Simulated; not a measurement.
# Angle-resolved view of the (100) face of CsCl-type TiFe (8-atom slab), part 2 of 5

Wanted: the bands by layer, the work function or ionisation potential, and valence spectra of the (100) face of CsCl-type TiFe (8-atom slab).

DFT, PBEsol, plane-wave PAW, default files, scalar-relativistic.

So far. Step 2 (The crystal that the slab is cut from): At this lattice the functional leaves a pressure of -11.4 GPa, which narrows the bands against the functional's own equilibrium. The starting moments died away, so the state found is non-magnetic.

## (3) Relaxation

System of this step: TiFe. The cell holds 8 atoms: 4 Fe and 4 Ti. Cell: a = 2.976 Å, b = 2.976 Å, c = 23.416 Å, α = 90.0°, β = 90.0°, γ = 90.0°. It derives from TiFe. How the cell was made: stoichiometric; faces unlike. Regions: L1, 1 atom (1 Fe); L2, 1 atom (1 Ti); L3, 1 atom (1 Fe); mid, 2 atoms (1 Ti and 1 Fe); rest, 3 atoms (2 Ti and 1 Fe). Vacuum lies along c.

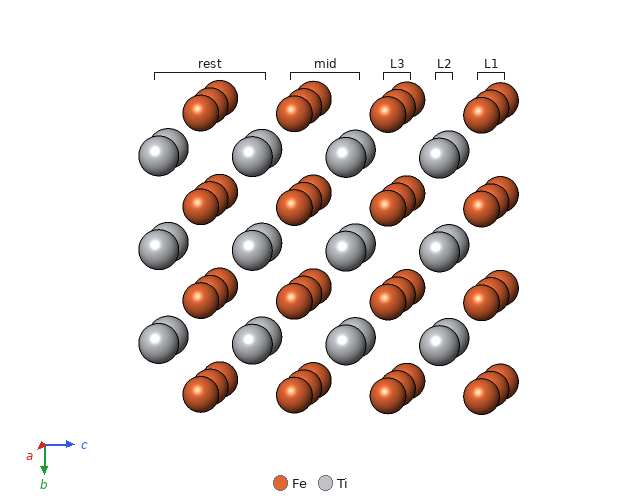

The cell of this step (iron orange, titanium light grey). 2×3×1 cells are drawn. Some periodic images of atoms are drawn too.

The cut or typed positions aren't at rest, and spectra shift with geometry, so the relaxation comes first. 3 atoms are held to stand for the bulk. A dipole correction cancels the field between unlike faces.

input.yaml reads:

```yaml
crystal:
  lattice:
    - [2.976, 0.0, 0.0]
    - [0.0, 2.976, 0.0]
    - [0.0, 0.0, 23.416]
  atoms:
    - { symbol: Fe, position: [1.0, 1.0, 0.722412026], spin: 3.0 }
    - { symbol: Ti, position: [0.5, 0.5, 0.658865733], spin: 1.0 }
    - { symbol: Fe, position: [1.0, 1.0, 0.59531944], spin: 3.0 }
    - { symbol: Ti, position: [0.5, 0.5, 0.531773147], spin: 1.0 }
    - { symbol: Fe, position: [1.0, 1.0, 0.468226853], spin: 3.0 }
    - { symbol: Ti, position: [0.5, 0.5, 0.40468056], spin: 1.0 }
    - { symbol: Fe, position: [1.0, 1.0, 0.341134267], spin: 3.0 }
    - { symbol: Ti, position: [0.5, 0.5, 0.277587974], spin: 1.0 }
magnetization:
  spin_polarized: true
kpoints:
  mp_grid: { grid: [10, 10, 1] }
scf:
  occupations: { method: fermi_dirac, width: 0.05 }
  n_extra_bands: 8
hamiltonian:
  xc: pbesol
  pseudopotentials: { kind: paw }
output:
  forces: true
  write_potential: true
  volumetric_format: []
efield:
  axis: 3
  dipole_correction: true
relax:
  f_tol: 0.03
  max_steps: 45
  constraints: [{ sites: [5, 6, 7] }]
```

Launch:

```sh
$ dft run input.yaml --threads 4 --pin off --max-ram 14336MiB --backend cpu --events-out ev --progress --plain --runs-dir out
```

Numbers of over 12 decimals in the logs are rounded to 6 here.

The program printed:

```text
[...]
Crystal: 8 atoms, lattice volume = 207.386 Å³
Basis set: ecut = 420 eV, 3923 PW (Γ), exchange–correlation on 40×40×320 points (8 copies of the dense FFT grid, shifted against one another)
Bands: 64, of which v1, the nominal top of the filled ones, is band 56 counted from 1 (55 counted from 0)
Symmetry: 8 space group operations
k-points: 21 of 100
[...]
Starting moments: Σ|m| = 16 μB on 8 of 8 sites
[...]
SCF iter   1: F=—  HF=-27686.435565 eV  |F-HF|=—  |Δ(HF+E_count)|=         —  Δρ=5.46e-2 (↑5.46e-2 ↓3.56e-2)  dr2=7.28e1  dr2_m=2.28e0  M=10.426 μB ∫|m|=10.690 μB  β_m=0.86  ethr=3.10e-3  p=0.000 e·Å  D=1.03e-8 V/Å  ΔV_dip=-0.00 eV  dr2_dipole=2.27e0  V_vac-E_F(+/−)=8.06/8.06 eV  ⟨swp⟩=5.4  Hψ=11597  notcnv=0
[...]
efield: sawtooth ramp at fractional position 0.9500 (placed from the atoms, in the widest stretch of the axis that holds none; the zero of the levels goes with the place), width 0.1000; the density the first Hamiltonian is built on has a dipole p = 0.000 e·Å; the dipole correction subtracts the counter field D = 1.03e-8 V/Å, which shifts the + side's vacuum level by -0.00 eV against the − side's; the planar-averaged density in the ramp window peaks in size at 9.8e-5 e/Å³
[...]
spin=Collinear: LDOS preconditioning applied to the charge; magnetization (m = ρ↑ − ρ↓) channel mixes plain (no charge-response kernel on spin).
SCF iter   2: F=—  HF=-27685.341979 eV  |F-HF|=—  |Δ(HF+E_count)|=    1.09e0  Δρ=2.66e-2 (↑2.66e-2 ↓1.65e-2)  dr2=1.35e1  dr2_m=3.81e-1  M=9.101 μB ∫|m|=10.506 μB  β_m=0.34  ethr=3.10e-3  p=-0.144 e·Å  D=-1.26e-1 V/Å  ΔV_dip=2.95 eV  dr2_dipole=1.28e1  V_vac-E_F(+/−)=6.25/3.30 eV  ⟨swp⟩=3.3  Hψ=5240  notcnv=0
density mixer auto → msr1: a metal under ldos (density of states about μ 3.05 of a free-electron gas's, 54 screened modes)
SCF iter   3: F=—  HF=-27686.585538 eV  |F-HF|=—  |Δ(HF+E_count)|=    1.24e0  Δρ=2.26e-2 (↑2.26e-2 ↓1.58e-2)  dr2=4.69e0  dr2_m=5.33e-1  M=8.353 μB ∫|m|=10.395 μB  β_m=0.67  ethr=3.10e-3  p=-0.086 e·Å  D=-7.47e-2 V/Å  ΔV_dip=1.75 eV  dr2_dipole=4.50e0  V_vac-E_F(+/−)=5.46/3.71 eV  ⟨swp⟩=2.9  Hψ=4172  notcnv=1
[...]
SCF iter  41: F=-27690.796280 eV  HF=-27690.796287 eV  |F-HF|=7.66e-6  |Δ(HF+E_count)|=   7.35e-9  Δρ=3.01e-5 (↑3.01e-5 ↓2.12e-5)  dr2=7.30e-6  dr2_m=1.14e-7  M=3.047 μB ∫|m|=4.750 μB  ethr=1.42e-8  p=-0.016 e·Å  D=-1.37e-2 V/Å  ΔV_dip=0.32 eV  dr2_dipole=5.20e-7  V_vac-E_F(+/−)=4.25/3.93 eV  ⟨swp⟩=13.1  Hψ=23558  notcnv=0
WARN: efield: at this solve's end the planar-averaged density reaches 9.47e-5 e/Å³ inside the ramp window [0.9073, 0.0927] (bound 1e-5 e/Å³), and -3.81e-5 e/Å³ on another of its planes; the window's nearer edge stands 4.33 Å from this solve's nearest atom along the axis. Its work functions, free energy, forces, stress, dipole, levels and responses can be off, and this figure does not tell by how much. A short vacuum, a low `basis.ecutwfc` or `basis.ecutrho_ratio` and negative occupations (`scf.occupations.method`) can put density there. See the manual's quickstart, § The vacuum guard
SCF 1 converged in 41 iterations: F = -27690.796280 eV  dr2 = 7.30e-6
[...]
relax step   1: F+E_penalty+E_count = -27690.79627972 eV  Δ(F+E_penalty+E_count) = +0.000e0 eV  max|allowed force component| = 3.065e-1 eV/Å  Δτ_max = 0.0000 Å  (41 SCF iters, dr2 threshold 2.25e-5 eV, accepted)
[...]
Starting moments: Σ|m| = 16 μB on 8 of 8 sites; this step starts from the density that it was given
[...]
iter 1 solved again at ethr=1.46e-3 eV; its pass at ethr=3.10e-3 eV (dr2=1.63e0 eV) is discarded
SCF iter   1: F=—  HF=-27690.167333 eV  |F-HF|=—  |Δ(HF+E_count)|=         —  Δρ=3.30e-2 (↑3.30e-2 ↓2.61e-2)  dr2=1.63e0  dr2_m=1.52e0  M=2.755 μB ∫|m|=4.669 μB  β_m=1.00  ethr=1.46e-3  p=-0.016 e·Å  D=-1.37e-2 V/Å  ΔV_dip=0.32 eV  dr2_dipole=6.47e-1  V_vac-E_F(+/−)=4.23/3.91 eV  ⟨swp⟩=1.3  Hψ=12604  notcnv=0
efield: sawtooth ramp at fractional position 0.9500 (handed on by an earlier solve), width 0.1000; the density the first Hamiltonian is built on has a dipole p = -0.016 e·Å; the dipole correction subtracts the counter field D = -1.37e-2 V/Å, which shifts the + side's vacuum level by +0.32 eV against the − side's; the planar-averaged density in the ramp window peaks in size at 9.5e-5 e/Å³
[...]
SCF iter   2: F=—  HF=-27690.832034 eV  |F-HF|=—  |Δ(HF+E_count)|=   6.65e-1  Δρ=6.21e-3 (↑6.21e-3 ↓5.87e-3)  dr2=6.92e-1  dr2_m=4.20e-3  M=2.812 μB ∫|m|=4.705 μB  β_m=0.31  ethr=1.45e-3  p=-0.014 e·Å  D=-1.19e-2 V/Å  ΔV_dip=0.28 eV  dr2_dipole=3.63e-1  V_vac-E_F(+/−)=4.18/3.90 eV  ⟨swp⟩=2.9  Hψ=5481  notcnv=0
[...]
SCF iter  13: F=-27690.844838 eV  HF=-27690.844842 eV  |F-HF|=4.16e-6  |Δ(HF+E_count)|=   3.68e-7  Δρ=2.06e-5 (↑2.06e-5 ↓1.72e-5)  dr2=3.66e-6  dr2_m=6.97e-8  M=2.866 μB ∫|m|=4.487 μB  ethr=2.58e-9  p=-0.017 e·Å  D=-1.53e-2 V/Å  ΔV_dip=0.36 eV  dr2_dipole=6.30e-7  V_vac-E_F(+/−)=4.28/3.93 eV  ⟨swp⟩=11.0  Hψ=23904  notcnv=0
[...]
the starting moments were not kept: 1 of 8 ended reversed and 5 kept their direction, counting a site from 0.1 μB. The largest reversed, site 1 (counted from 0, in the order of the report's site_moments_mub), started with +1.0 μB and closes at -3.8e-1 μB in its sphere.
SCF 2 converged in 13 iterations: F = -27690.844838 eV  dr2 = 3.66e-6
relax step   2: F+E_penalty+E_count = -27690.84483794 eV  Δ(F+E_penalty+E_count) = -4.856e-2 eV  max|allowed force component| = 2.840e-1 eV/Å  Δτ_max = 0.1945 Å  (13 SCF iters, dr2 threshold 5.87e-6 eV, accepted)
SCF iter   1: F=—  HF=-27690.848637 eV  |F-HF|=—  |Δ(HF+E_count)|=         —  Δρ=2.72e-3 (↑2.72e-3 ↓2.25e-3)  dr2=1.59e-2  dr2_m=1.01e-2  M=2.760 μB ∫|m|=4.438 μB  β_m=1.00  ethr=1.80e-4  p=-0.017 e·Å  D=-1.52e-2 V/Å  ΔV_dip=0.36 eV  dr2_dipole=7.41e-3  V_vac-E_F(+/−)=4.27/3.91 eV  ⟨swp⟩=5.5  Hψ=6796  notcnv=0
[...]
SCF iter  10: F=-27690.853629 eV  HF=-27690.853633 eV  |F-HF|=4.02e-6  |Δ(HF+E_count)|=   6.52e-7  Δρ=2.23e-5 (↑2.16e-5 ↓2.23e-5)  dr2=3.77e-6  dr2_m=1.51e-7  M=2.724 μB ∫|m|=4.350 μB  ethr=1.93e-9  p=-0.018 e·Å  D=-1.58e-2 V/Å  ΔV_dip=0.37 eV  dr2_dipole=3.84e-7  V_vac-E_F(+/−)=4.30/3.92 eV  ⟨swp⟩=10.5  Hψ=23774  notcnv=0
[...]
SCF 3 converged in 10 iterations: F = -27690.853629 eV  dr2 = 3.77e-6
relax step   3: F+E_penalty+E_count = -27690.85362934 eV  Δ(F+E_penalty+E_count) = -8.791e-3 eV  max|allowed force component| = 2.882e-1 eV/Å  Δτ_max = 0.0336 Å  (10 SCF iters, dr2 threshold 5.04e-6 eV, accepted)
[...]
relax step   4: F+E_penalty+E_count = -27690.88567051 eV  Δ(F+E_penalty+E_count) = -3.204e-2 eV  max|allowed force component| = 3.343e-1 eV/Å  Δτ_max = 0.1944 Å  (17 SCF iters, dr2 threshold 7.13e-5 eV, accepted)
[...]
relax step   5: F+E_penalty+E_count = -27690.88569874 eV  Δ(F+E_penalty+E_count) = -2.823e-5 eV  max|allowed force component| = 2.029e-1 eV/Å  Δτ_max = 0.0363 Å  (21 SCF iters, dr2 threshold 1.00e-4 eV, accepted)
[...]
relax step   6: F+E_penalty+E_count = -27690.89027934 eV  Δ(F+E_penalty+E_count) = -4.581e-3 eV  max|allowed force component| = 1.504e-1 eV/Å  Δτ_max = 0.0330 Å  (12 SCF iters, dr2 threshold 1.52e-5 eV, accepted)
[...]
relax step   7: F+E_penalty+E_count = -27690.89182121 eV  Δ(F+E_penalty+E_count) = -1.542e-3 eV  max|allowed force component| = 6.877e-3 eV/Å  Δτ_max = 0.0125 Å  (9 SCF iters, dr2 threshold 8.33e-6 eV, accepted)
[...]
SCF iter   9: F=-27690.891828 eV  HF=-27690.891828 eV  |F-HF|=1.22e-7  |Δ(HF+E_count)|=   7.20e-9  Δρ=1.77e-6 (↑1.19e-6 ↓1.77e-6)  dr2=7.36e-8  dr2_m=1.21e-9  M=1.644 μB ∫|m|=3.539 μB  ethr=1.58e-11  p=-0.020 e·Å  D=-1.75e-2 V/Å  ΔV_dip=0.41 eV  dr2_dipole=4.62e-8  V_vac-E_F(+/−)=4.28/3.87 eV  ⟨swp⟩=7.3  Hψ=17947  notcnv=0
[...]
SCF 8 converged in 9 iterations: F = -27690.891828 eV  dr2 = 7.36e-8
relax step   8: F+E_penalty+E_count = -27690.89182753 eV  Δ(F+E_penalty+E_count) = -6.320e-6 eV  max|allowed force component| = 7.071e-3 eV/Å  Δτ_max = 0.0000 Å  (9 SCF iters, accepted)
NSCF: frozen V_eff on 21 k-points
the band table was solved once a step of the walk had ended and its energy, with any forces and stress, was formed, with the checks that follow a solve (14010 applications of the Hamiltonian). They found nothing against the state; the energy, forces and stress were not computed again (output.eigenvalues in the input reference)
WARN: The output density's exchange-correlation potential varies sharply where the density is thin. Do not read a vacuum level from v_tot or v_xc, or from such a field of the output density. On a cell that repeats whose density bears no net charge and no dipole along the vacuum's axis use v_es (v_loc + v_h of the components); under efield.dipole_correction with no amplitude use v_es + v_field, which holds any externa [...]
SCF converged after 9 iterations
Magnetization: 1.6436 μB (56.8218 up, 55.1782 down)
Absolute magnetization: 3.5420 μB (∫|ρ↑−ρ↓|, with the PAW one-centre terms)
[...]
Per-site moments (μB) at R_I (Å): [(1.555238, 0.999383), (-0.325250, 0.999383), (0.049446, 1.035476), (-0.047921, 1.035476), (0.042246, 1.043491), (0.042613, 1.043491), (-0.351921, 1.063133), (0.461842, 1.063133)]
Free energy (F): -27690.891828 eV
[...]
Internal energy: -27690.823230 eV  (E = F + TS)
E sigma→0 (E₀):  -27690.857529 eV
Entropy (-TS):   -0.068597 eV (-8.575 meV/atom)
Fermi energy:    6.666077 eV
Dipole field:    D = -0.017778 V/Å  (p = -0.020375 e·Å, saw-weighted, corrected)
Work function:   Φ+ = 4.2793 eV   Φ− = 3.8617 eV (in doubt: plateau slope 1.0e-2 eV/Å)
Levels:          The Fermi level and band energies are counted from a zero that moves with the ramp; work functions are not
Vacuum region:   at the solve's end the planar-averaged density reaches 8.91e-5 e/Å³ inside the ramp window [0.9073, 0.0927] (bound 1e-5 e/Å³)
[...]
--- Forces (eV/Å), atoms counted from 1 ---
  atom   1  Fe     0.00000000    -0.00000000     0.00489982
  atom   2  Ti    -0.00000000     0.00000000    -0.00077387
  atom   3  Fe     0.00000000     0.00000000     0.00396418
  atom   4  Ti    -0.00000000     0.00000000    -0.00639526
  atom   5  Fe     0.00000000     0.00000000     0.00707074
  atom   6  Ti    -0.00000000    -0.00000000    -0.29806702
  atom   7  Fe    -0.00000000    -0.00000000    -0.88393551
  atom   8  Ti     0.00000000     0.00000000     1.17340058
  max |Σ_I F_I| component: 1.64e-4 eV/Å
--- Band table (eV; the first three rows and the last of 42) ---
  k-point 0 ↑: bands = [... 52 lower, 5.8609, 5.8609, 5.9263, 6.0440, 6.0621, 6.1083, 6.2355, 7.0172, ... 4 higher]
  k-point 1 ↑: bands = [... 52 lower, 5.8351, 5.9522, 6.0094, 6.0406, 6.1044, 6.1761, 6.3323, 7.1912, ... 4 higher]
  k-point 2 ↑: bands = [... 52 lower, 5.7278, 5.7902, 5.9602, 6.0652, 6.1290, 6.6058, 6.7664, 7.5034, ... 4 higher]
  k-point 20 ↓: bands = [... 52 lower, 6.4057, 6.7321, 6.7321, 6.7869, 6.8564, 6.8623, 7.1109, 7.1523, ... 4 higher]
--- Relaxed structure (8 steps of the walk, 8 accepted, 0 SCFs on fresh bases) ---
  F+E_penalty+E_count = -27690.89182753 eV   max|allowed force component| = 7.071e-3 eV/Å
  atoms:
    - { symbol: Fe, position: [1.000000, 1.000000, 0.703596] }
    - { symbol: Ti, position: [0.500000, 0.500000, 0.652323] }
    - { symbol: Fe, position: [1.000000, 1.000000, 0.586687] }
    - { symbol: Ti, position: [0.500000, 0.500000, 0.528240] }
    - { symbol: Fe, position: [1.000000, 1.000000, 0.464636] }
    - { symbol: Ti, position: [0.500000, 0.500000, 0.404681] }
    - { symbol: Fe, position: [1.000000, 1.000000, 0.341134] }
    - { symbol: Ti, position: [0.500000, 0.500000, 0.277587974] }
```

Wall time 4.4 min (4 threads of Arm Neoverse V1, shared host); peak memory 1.1 GiB; 17 min of CPU time.

The steps of the relaxation:

```
step  energy less that of the first step (eV)  largest force component (eV/Å)
   1                                   0.0000                          0.3065
   2                                  -0.0486                          0.2840
   3                                  -0.0573                          0.2882
   4                                  -0.0894                          0.3343
   5                                  -0.0894                          0.2029
   6                                  -0.0940                          0.1504
   7                                  -0.0955                          0.0069
   8                                  -0.0955                          0.0071
```

Forces are held to the 8 operations that the run works with; a distortion that breaks them can't arise in this run.

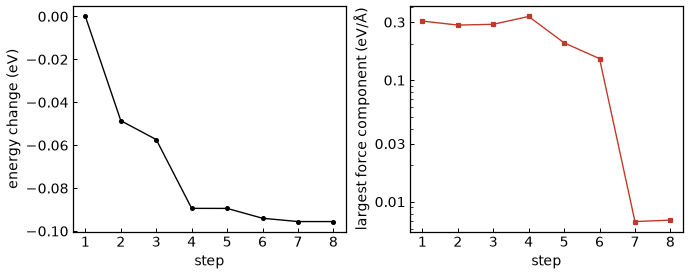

Energy and largest force along the relaxation.

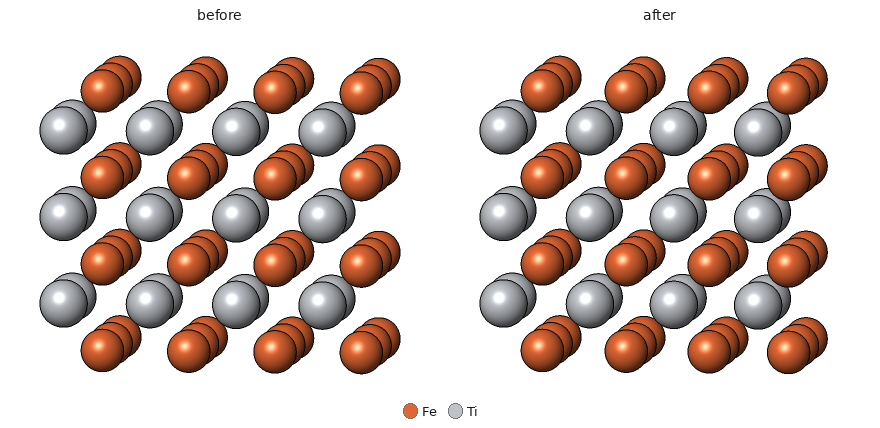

The structure before and after the relaxation, drawn at the same scale.

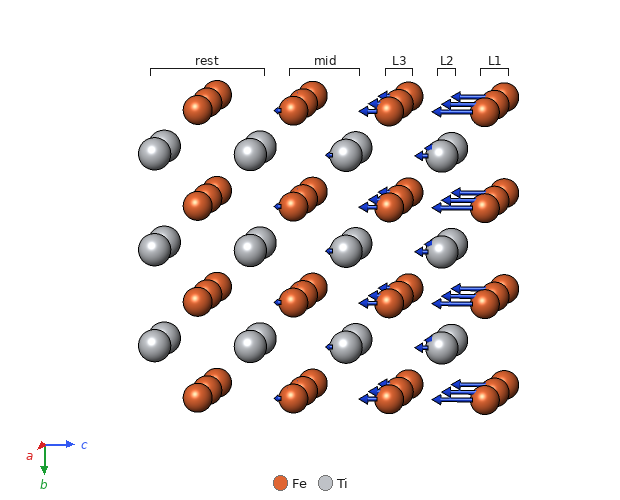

Displacements in the relaxation, exaggerated; the longest in the cell stands for 0.44 Å. 2×3×1 cells are drawn. Some periodic images of atoms are drawn too.

The atoms that moved most (Å):

```
atom     dx     dy      dz  length
 Fe1  0.000  0.000  -0.441   0.441
 Fe3  0.000  0.000  -0.202   0.202
 Ti2  0.000  0.000  -0.153   0.153
 Fe5  0.000  0.000  -0.084   0.084
 Ti4  0.000  0.000  -0.083   0.083
```

This step gave:

- free energy: -27690.8918 eV
- energy at zero smearing: -27690.8575 eV
- smearing term TS: 0.06860 eV
- Fermi energy: 6.666 eV
- magnetization: 1.644 μB
- absolute magnetization: 3.542 μB
- site moments: 1.555, -0.3253, 0.04945, -0.04792, 0.04225, 0.04261, -0.3519, 0.4618 μB
- symmetry operations: 8
- work function, upper face: 4.276 eV
- work function, lower face: 3.866 eV

The relaxation ends 12 meV an atom lower, with a largest force component of 0.0071 eV/Å on the free atoms.

(Continued in part 3 of 5.)

[Logs are printed without paths, hosts, clocks, repeated set-up lines and the standing remarks that a program may print on its own settings, such as how far it seeks lower states.]

[Hosts, paths, dates, database ids (printed as entryN), source tags and the programs' standing remarks are cut or masked in the printed files.]

[Maps of the electrostatic potential energy from the program leave out the sawtooth potential of an applied field or a dipole correction, so their vacuum need not be flat; work functions include it.]
